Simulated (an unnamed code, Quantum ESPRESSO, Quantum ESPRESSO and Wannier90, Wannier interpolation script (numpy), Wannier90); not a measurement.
# Berry curvature and Hall response of CrTe

Wanted: a Wannier model of CrTe with spin–orbit coupling, checked against the run, and its Hall response.

Program: Quantum ESPRESSO and Wannier90. Level of theory: PBE, plane waves, spinors with spin–orbit coupling; Wannier interpolation. Results are calculated unless marked as measured.

## Step 1: Starting point

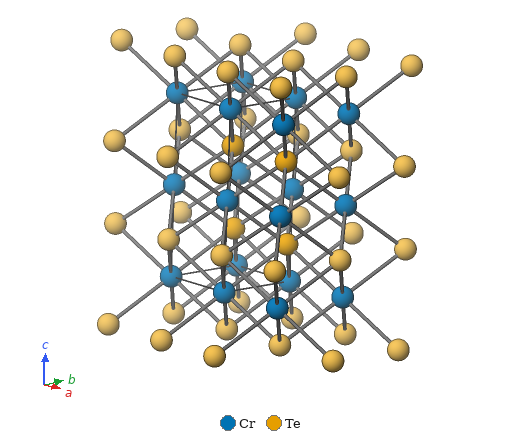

Start, viewed slightly off an axis; chromium blue, tellurium orange. 2×1×1 cells are drawn. Some periodic images of atoms are drawn too.

The cell is taken from the Crystallography Open Database. 

## Step 2: Self-consistent run

Without spin–orbit coupling the anomalous Hall conductivity of a collinear magnet vanishes, so the run uses two-component states. It also sets the energy scale for the windows of the Wannier step. With the coupling on, the direction of the moments lowers the symmetry and decides which components may be finite.

Starting order: parallel moments, majority spin along (1.00, 0.00, 0.00).

scf.in reads:

```
&control
  calculation = 'scf', prefix = 'w', outdir = './tmp', pseudo_dir = './pseudo'
/
&system
  ibrav = 0, nat = 4, ntyp = 2
  ecutwfc = 80
  occupations = 'smearing', smearing = 'fd', degauss = 0.003675
  nbnd = 79
  noncolin = .true., lspinorb = .true.
  starting_magnetization(1) = 0.321, angle1(1) = 90.0000, angle2(1) = 0.0000
/
&electrons
  conv_thr = 1e-09, mixing_beta = 0.4, mixing_mode = 'plain', electron_maxstep = 100
/
CELL_PARAMETERS angstrom
 3.98100000 0.00000000 0.00000000
 -1.99050000 3.44764713 0.00000000
 0.00000000 0.00000000 6.21100000
ATOMIC_SPECIES
 Cr 1.0 Cr.upf
 Te 1.0 Te.upf
ATOMIC_POSITIONS crystal
 Cr 0.00000000 0.00000000 0.00000000
 Cr 0.00000000 0.00000000 0.50000000
 Te 0.33333333 0.66666667 0.25000000
 Te 0.66666667 0.33333333 0.75000000
K_POINTS automatic
 6 6 4 0 0 0
```

Command:

```bash
OMP_NUM_THREADS=1 mpirun -n 4 pw.x -nk 4 -in scf.in > scf.out
```

Output:

```text
[excerpt: banner, timings and solver notes left out]
Program PWSCF v.7.5 starts
     bravais-lattice index     =            0
     lattice parameter (alat)  =       7.5230  a.u.
     unit-cell volume          =     575.2718 (a.u.)^3
     number of atoms/cell      =            4
     number of atomic types    =            2
     number of electrons       =        60.00
     number of Kohn-Sham states=           79
     kinetic-energy cutoff     =      80.0000  Ry
     charge density cutoff     =     320.0000  Ry
     scf convergence threshold =      1.0E-09
     mixing beta               =       0.4000
     number of iterations used =            8  plain     mixing
     Exchange-correlation= PBE
                           (   1   4   3   4   0   0   0)
     Noncollinear calculation with spin-orbit
     celldm(1)=   7.523000  celldm(2)=   0.000000  celldm(3)=   0.000000
     celldm(4)=   0.000000  celldm(5)=   0.000000  celldm(6)=   0.000000
     crystal axes: (cart. coord. in units of alat)
               a(1) = (   1.000000   0.000000   0.000000 )
               a(2) = (  -0.500000   0.866025   0.000000 )
               a(3) = (   0.000000   0.000000   1.560161 )
     reciprocal axes: (cart. coord. in units 2 pi/alat)
               b(1) = (  1.000000  0.577350 -0.000000 )
               b(2) = (  0.000000  1.154701  0.000000 )
               b(3) = (  0.000000 -0.000000  0.640960 )
     PseudoPot. # 1 for Cr read from file:
     ./pseudo/Cr.upf
     Pseudo is Norm-conserving + core correction, Zval = 14.0
     Generated using ONCVPSP code by D. R. Hamann
     PseudoPot. # 2 for Te read from file:
     ./pseudo/Te.upf
     Pseudo is Norm-conserving + core correction, Zval = 16.0
     Generated using ONCVPSP code by D. R. Hamann
     atomic species   valence    mass     pseudopotential
     Cr               14.00     1.00000     Cr( 1.00)
     Te               16.00     1.00000     Te( 1.00)
      8 Sym. Ops., with inversion, found ( 4 have fractional translation)
   Cartesian axes
     site n.     atom                  positions (alat units)
         1        Cr     tau(   1) = (   0.0000000   0.0000000   0.0000000  )
         2        Cr     tau(   2) = (   0.0000000   0.0000000   0.7800804  )
         3        Te     tau(   3) = (  -0.0000000   0.5773503   0.3900402  )
         4        Te     tau(   4) = (   0.5000000   0.2886751   1.1701206  )
     number of k points=    39  Fermi-Dirac smearing, width (Ry)=  0.0037
                       cart. coord. in units 2pi/alat
[... cut ...]
   -30.3848 -30.3848 -27.2894 -27.2894 -26.9453 -26.9453 -26.6757 -26.6757
   -24.7044 -24.7044 -24.7022 -24.7022 -24.6997 -24.6997 -24.6924 -24.6924
   -23.2452 -23.2452 -23.2430 -23.2430 -23.2380 -23.2380 -23.2348 -23.2348
   -23.2329 -23.2329 -23.2223 -23.2223   1.7356   1.7356   1.7405   1.7405
     7.3912   7.3912   7.7887   7.7887   9.1512   9.1512   9.6408   9.6408
    10.0034  10.0034  10.8870  10.8870  11.5735  11.5735  12.1263  12.1263
    12.1998  12.1998  13.0267  13.0267  14.3972  14.3972  14.8035  14.8035
    15.2596  15.2596  15.6637  15.6637  16.0683  16.0683  16.9932  16.9932
    17.0737  17.0737  17.9566  17.9566  19.2004  19.2004  19.8362
          k = 0.5000-0.0962 0.3205 (  6954 PWs)   bands (ev):
   -59.2658 -59.2658 -55.5952 -55.5952 -31.1196 -31.1196 -30.8106 -30.8106
   -30.3845 -30.3845 -27.2892 -27.2892 -26.9458 -26.9458 -26.6755 -26.6755
   -24.7044 -24.7044 -24.7021 -24.7021 -24.6997 -24.6997 -24.6924 -24.6924
   -23.2453 -23.2453 -23.2431 -23.2431 -23.2377 -23.2377 -23.2345 -23.2345
   -23.2332 -23.2332 -23.2223 -23.2223   1.7356   1.7356   1.7405   1.7405
     7.3912   7.3912   7.7886   7.7886   9.1492   9.1492   9.6506   9.6506
     9.9929   9.9929  10.8906  10.8906  11.5735  11.5735  12.1296  12.1296
    12.1954  12.1954  13.0269  13.0269  14.3975  14.3975  14.8032  14.8032
    15.2597  15.2597  15.6638  15.6638  16.0687  16.0687  16.9894  16.9894
    17.0770  17.0770  17.9569  17.9569  19.2002  19.2002  19.8357
     the Fermi energy is    13.6890 ev
!    total energy              =    -775.23097863 Ry
     estimated scf accuracy    <          7.8E-11 Ry
     smearing contrib. (-TS)   =      -0.00123576 Ry
     internal energy E=F+TS    =    -775.22974287 Ry
     The total energy is F=E-TS. E is the sum of the following terms:
     one-electron contribution =    -328.22725156 Ry
     hartree contribution      =     190.83922043 Ry
     xc contribution           =    -151.89942089 Ry
     ewald contribution        =    -485.94229085 Ry
     total magnetization       =     7.51    -0.00     0.00 Bohr mag/cell
     absolute magnetization    =     7.96 Bohr mag/cell
     convergence has been achieved in  11 iterations
     XML data file, charge density, pseudopotentials, collected wavefunctions
     Called by init_run:
     Called by electrons:
     Called by c_bands:
     Called by *egterg:
     Called by h_psi:
                                        0.00s GPU  (     617 calls)
     General routines
     Parallel routines
=------------------------------------------------------------------------------=
   JOB DONE.
=------------------------------------------------------------------------------=
=------------------------------------------------------------------------------=
   JOB DONE.
=------------------------------------------------------------------------------=
```

The job ended after 5.1 min (4 MPI ranks of Arm Neoverse V1, shared host; 21 min of CPU time).

Numbers from this step:

```yaml
fermi_energy: 13.69 eV
magnetization: 7.51, 0, 0 μB
absolute_magnetization: 7.96 μB
```

Spin moment in the sphere by atom:

```
atom  x (μB)  y (μB)  z (μB)  size
 Cr1    3.50    0.00    0.00  3.50
 Cr2    3.50    0.00    0.00  3.50
 Te3   -0.08    0.00    0.00  0.08
 Te4   -0.08    0.00    0.00  0.08
```

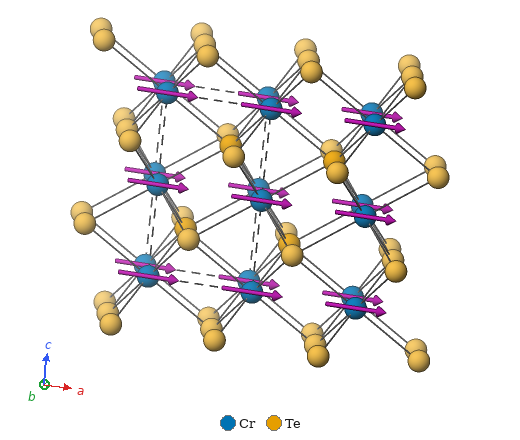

Spin moment in the sphere as arrows, the longest 3.50 μB. 2×1×1 cells are drawn. Some periodic images of atoms are drawn too.

The run ends ferromagnetic, in the typed pattern.

## Step 3: Reference path

A path that lies mostly off the mesh serves as the test of the interpolation.

bands.in reads:

```
&control
  calculation = 'bands', prefix = 'w', outdir = './tmp', pseudo_dir = './pseudo', verbosity = 'low'
/
&system
  ibrav = 0, nat = 4, ntyp = 2
  ecutwfc = 80
  occupations = 'smearing', smearing = 'fd', degauss = 0.003675
  nbnd = 79
  noncolin = .true., lspinorb = .true.
  starting_magnetization(1) = 0.321, angle1(1) = 90.0000, angle2(1) = 0.0000
/
&electrons
  conv_thr = 1e-09, mixing_beta = 0.4, mixing_mode = 'plain', electron_maxstep = 100, diago_full_acc = .true.
/
CELL_PARAMETERS angstrom
 3.98100000 0.00000000 0.00000000
 -1.99050000 3.44764713 0.00000000
 0.00000000 0.00000000 6.21100000
ATOMIC_SPECIES
 Cr 1.0 Cr.upf
 Te 1.0 Te.upf
ATOMIC_POSITIONS crystal
 Cr 0.00000000 0.00000000 0.00000000
 Cr 0.00000000 0.00000000 0.50000000
 Te 0.33333333 0.66666667 0.25000000
 Te 0.66666667 0.33333333 0.75000000
K_POINTS crystal_b
6
 0.00000000 0.00000000 0.00000000 10
 0.50000000 0.00000000 0.00000000 10
 0.33333333 0.33333333 0.00000000 10
 0.00000000 0.00000000 0.00000000 10
 0.00000000 0.00000000 0.50000000 10
 0.50000000 0.00000000 0.50000000 10
```

Command:

```bash
OMP_NUM_THREADS=1 mpirun -n 4 pw.x -nk 4 -in bands.in > bands.out
```

Output:

```text
[excerpt: banner, timings and solver notes left out]
[banner, memory and clock lines left out]
     bravais-lattice index     =            0
     lattice parameter (alat)  =       7.5230  a.u.
     unit-cell volume          =     575.2718 (a.u.)^3
     number of atoms/cell      =            4
     number of atomic types    =            2
     number of electrons       =        60.00
     number of Kohn-Sham states=           79
     kinetic-energy cutoff     =      80.0000  Ry
     charge density cutoff     =     320.0000  Ry
     Exchange-correlation= PBE
[...]
-23.2456 -23.2456 -23.2430 -23.2430 -23.2376 -23.2376 -23.2345 -23.2345
   -23.2331 -23.2331 -23.2222 -23.2222   1.7487   1.7487   1.7553   1.7553
     7.0543   7.0543   7.4520   7.4520   9.7390   9.7390   9.9492   9.9492
    10.4501  10.4501  10.7961  10.7961  11.4729  11.4729  12.0955  12.0955
    12.2200  12.2200  13.5544  13.5544  14.0775  14.0775  14.3587  14.3587
    15.5775  15.5775  15.6465  15.6465  15.9923  15.9923  16.0923  16.0923
    16.6603  16.6603  17.1079  17.1079  18.5804  18.5804  20.1070
     XML data file, pseudopotentials, collected wavefunctions
                                        0.00s GPU  (     591 calls)
                                        0.00s GPU  (     591 calls)
```

It took 5 min on 4 MPI ranks; 20 min of CPU time.

## Step 4: Non-self-consistent run

This interface needs every point of a uniform mesh, without symmetry, and many empty states for the outer window.

nscf.in reads:

```
&control
  calculation = 'nscf', prefix = 'w', outdir = './tmp', pseudo_dir = './pseudo', verbosity = 'low'
/
&system
  ibrav = 0, nat = 4, ntyp = 2
  ecutwfc = 80
  occupations = 'smearing', smearing = 'fd', degauss = 0.003675
  nbnd = 98
  noncolin = .true., lspinorb = .true.
  starting_magnetization(1) = 0.321, angle1(1) = 90.0000, angle2(1) = 0.0000
  nosym = .true., noinv = .true.
/
&electrons
  conv_thr = 1e-09, mixing_beta = 0.4, mixing_mode = 'plain', electron_maxstep = 100, diago_full_acc = .true.
/
CELL_PARAMETERS angstrom
 3.98100000 0.00000000 0.00000000
 -1.99050000 3.44764713 0.00000000
 0.00000000 0.00000000 6.21100000
ATOMIC_SPECIES
 Cr 1.0 Cr.upf
 Te 1.0 Te.upf
ATOMIC_POSITIONS crystal
 Cr 0.00000000 0.00000000 0.00000000
 Cr 0.00000000 0.00000000 0.50000000
 Te 0.33333333 0.66666667 0.25000000
 Te 0.66666667 0.33333333 0.75000000
K_POINTS crystal
48
 0.0000000000 0.0000000000 0.0000000000 0.02083333
 0.0000000000 0.0000000000 0.3333333333 0.02083333
 0.0000000000 0.0000000000 0.6666666667 0.02083333
 ... (the rest of the uniform mesh)
```

Command:

```bash
OMP_NUM_THREADS=1 mpirun -n 4 pw.x -nk 4 -in nscf.in > nscf.out
```

Output:

```text
[excerpt: banner, timings and solver notes left out]
[banner, memory and clock lines left out]
     bravais-lattice index     =            0
     lattice parameter (alat)  =       7.5230  a.u.
     unit-cell volume          =     575.2718 (a.u.)^3
     number of atoms/cell      =            4
     number of atomic types    =            2
     number of electrons       =        60.00
     number of Kohn-Sham states=           98
     kinetic-energy cutoff     =      80.0000  Ry
     charge density cutoff     =     320.0000  Ry
[...]
15.1612  15.3890  15.5551  15.7066  15.9559  16.2204  16.7648  17.1428
    17.2945  17.4216  18.4575  18.6812  19.1338  19.2541  19.9945  20.1260
    20.2309  20.6405  20.8932  21.2388  21.4645  22.0835  22.3634  22.7782
    24.1554  24.7473  25.7725  26.1494  26.1986  26.4784  26.9979  27.0299
    27.6526  27.8861
     the Fermi energy is    13.7460 ev
     (compare with:    13.6890 eV, computed in scf)
     XML data file, pseudopotentials, collected wavefunctions
                                        0.00s GPU  (     494 calls)
                                        0.00s GPU  (     494 calls)
```

Run time: 5.3 min. Hardware: 4 MPI ranks.

## Step 5: The interface to Wannier90

Overlaps between neighbouring points give spreads and the position operator; the spin matrices serve the spin current.

pw2wan.in reads:

```
&inputpp
  outdir = './tmp', prefix = 'w', seedname = 'w'
  write_mmn = .true., write_amn = .true., write_spn = .true., spn_formatted = .true.
/
```

Command:

```bash
OMP_NUM_THREADS=1 mpirun -n 4 pw2wannier90.x -in pw2wan.in > pw2wannier90.out
```

Output:

```text
[excerpt: banner, timings and solver notes left out]
[banner, memory and clock lines left out]
     Reading nscf_save data
     ./tmp/w.save/
     IMPORTANT: XC functional enforced from input :
     Exchange-correlation= PBE
                           (   1   4   3   4   0   0   0)
     Any further DFT definition will be discarded
     Please, verify this is what you really want
     Reading collected, re-writing distributed wavefunctions
      Spin CASE ( non-collinear )
  Wannier mode is: standalone
  -----------------
  *** Reading nnkp
  -----------------
[...]
0.000000    0.000000    0.000000  2  1  1    1.000000
[... cut ...]
  *** Compute  A projections
  Number of local k points =       48
  AMN calculated
  ---------------
  *** Compute  M
  ---------------
  Number of local k points =       48
  MMN calculated
  ------------------
  *** Compute  Spin
  ------------------
  Number of local k points =       48
  SPIN calculated
  *** Orbital terms are not computed
  *** SHC terms are not computed
  ----------------
  *** Write bands
  ----------------
  *** Plot info is not printed
  *** Parity info is not printed
  ------------
  *** Stop pp
  ------------
     Internal routines:
     Internal routines:
```

Elapsed: 55 s, on 4 MPI ranks; 3.7 min of CPU time.

## Step 6: Wannier90

The subspace is chosen for smoothness across the zone with the frozen states kept; with no localisation steps the functions are the projections of the trial orbitals on that subspace.

w.win reads:

```
num_wann = 40
num_bands = 62
exclude_bands = 1-36
dis_win_max = 23.73
dis_froz_max = 16.69
dis_num_iter = 40
dis_conv_tol = 1e-7
dis_mix_ratio = 0.8
num_iter = 0
conv_tol = 1e-6
conv_window = 4
num_print_cycles = 50
guiding_centres = true
spinors = true
spn_formatted = true
write_u_matrices = true
begin projections
f=0.000000,0.000000,0.000000:s;d
f=0.000000,0.000000,0.500000:s;d
f=0.333333,0.666667,0.250000:s;p
f=0.666667,0.333333,0.750000:s;p
end projections
begin unit_cell_cart
ang
 3.98100000 0.00000000 0.00000000
 -1.99050000 3.44764713 0.00000000
 0.00000000 0.00000000 6.21100000
end unit_cell_cart
begin atoms_frac
Cr 0.00000000 0.00000000 0.00000000
Cr 0.00000000 0.00000000 0.50000000
Te 0.33333333 0.66666667 0.25000000
Te 0.66666667 0.33333333 0.75000000
end atoms_frac
mp_grid = 4 4 3
begin kpoints
 0.0000000000 0.0000000000 0.0000000000
 0.0000000000 0.0000000000 0.3333333333
 0.0000000000 0.0000000000 0.6666666667
 ... (the rest of the uniform mesh)
end kpoints
```

Command:

```bash
OMP_NUM_THREADS=1 mpirun -n 4 wannier90.x w > wannier90.out
```

Output:

```text
[excerpt: banners, tables of k-points and intermediate centres left out]
                                    SYSTEM
                                    ------
                              Lattice Vectors (Ang)
                    a_1     3.981000   0.000000   0.000000
                    a_2    -1.990500   3.447647   0.000000
                    a_3     0.000000   0.000000   6.211000
                   Unit Cell Volume:      85.24649  (Ang^3)
                        Reciprocal-Space Vectors (Ang^-1)
                    b_1     1.578293   0.911228  -0.000000
                    b_2     0.000000   1.822456   0.000000
                    b_3     0.000000  -0.000000   1.011622
 *----------------------------------------------------------------------------*
 |   Site       Fractional Coordinate          Cartesian Coordinate (Ang)     |
 +----------------------------------------------------------------------------+
 | cr   1   0.00000   0.00000   0.00000   |    0.00000   0.00000   0.00000    |
 | cr   2   0.00000   0.00000   0.50000   |    0.00000   0.00000   3.10550    |
 | te   1   0.33333   0.66667   0.25000   |   -0.00000   2.29843   1.55275    |
 | te   2   0.66667   0.33333   0.75000   |    1.99050   1.14922   4.65825    |
 *----------------------------------------------------------------------------*
[... cut ...]
  WF centre and spread   22  (  0.000049,  0.000107,  3.105200 )     1.11543083
  WF centre and spread   23  ( -0.000091,  0.000086,  3.104996 )     1.11193978
  WF centre and spread   24  (  0.000111,  0.000088,  3.104988 )     1.11209375
  WF centre and spread   25  ( -0.000105,  2.298816,  1.552851 )     1.65747613
  WF centre and spread   26  (  0.000069,  2.298812,  1.552862 )     1.65746009
  WF centre and spread   27  ( -0.001374,  2.295300,  1.542339 )     3.26348135
  WF centre and spread   28  (  0.000727,  2.294324,  1.552016 )     3.26399703
  WF centre and spread   29  ( -0.000840,  2.227442,  1.546541 )     2.85391345
  WF centre and spread   30  (  0.000949,  2.227435,  1.546392 )     2.85394579
  WF centre and spread   31  ( -0.001697,  2.370483,  1.547946 )     2.88878284
  WF centre and spread   32  (  0.001741,  2.370502,  1.547748 )     2.88886631
  WF centre and spread   33  (  1.990425,  1.148835,  4.658357 )     1.65741635
  WF centre and spread   34  (  1.990611,  1.148832,  4.658346 )     1.65737645
  WF centre and spread   35  (  1.989274,  1.153798,  4.647858 )     3.26480700
  WF centre and spread   36  (  1.991131,  1.152783,  4.657512 )     3.26475889
  WF centre and spread   37  (  1.989486,  1.220374,  4.651951 )     2.85335230
  WF centre and spread   38  (  1.991344,  1.220386,  4.652046 )     2.85331847
  WF centre and spread   39  (  1.988748,  1.077068,  4.653325 )     2.88857395
  WF centre and spread   40  (  1.992190,  1.077087,  4.653474 )     2.88847465
  Sum of centres and spreads ( 15.922715, 27.570115, 86.450017 )    90.70516190
         Spreads (Ang^2)       Omega I      =    59.079106440
        ================       Omega D      =     1.362900936
                               Omega OD     =    30.263154601
    Final Spread (Ang^2)       Omega Total  =    90.705161977
 Writing checkpoint file w.chk... done
 *---------------------------------------------------------------------------*
 |                               PLOTTING                                    |
 *---------------------------------------------------------------------------*
 *===========================================================================*
 *===========================================================================*
 All done: wannier90 exiting
```

Wannier90's subspace iteration was stopped at its cap, which is common practice; the check of the interpolation is the first test of the model.

Numbers from this step:

* gauge-invariant spread: 59.08 Å²
* diagonal spread: 1.363 Å²
* off-diagonal spread: 30.26 Å²
* total spread: 90.71 Å²

[end of part 1 of 3]

[Logs and program files are shortened in this print: banners, set-up blocks, solver, clock and traceback lines can be left out without a mark of their own.]

[Logs are printed without paths, hosts, clocks, repeated set-up lines and the standing remarks that a program may print on its own settings, such as how far it seeks lower states.]

[Hosts, paths, dates, database ids (printed as entryN), source tags and the programs' standing remarks are cut or masked in the printed files.]

[Where a cell is said to come from a database of computed structures, the database is the Materials Project.]

[Lattice constants of own cells that a recipe calls measured were typed without a cited source.]
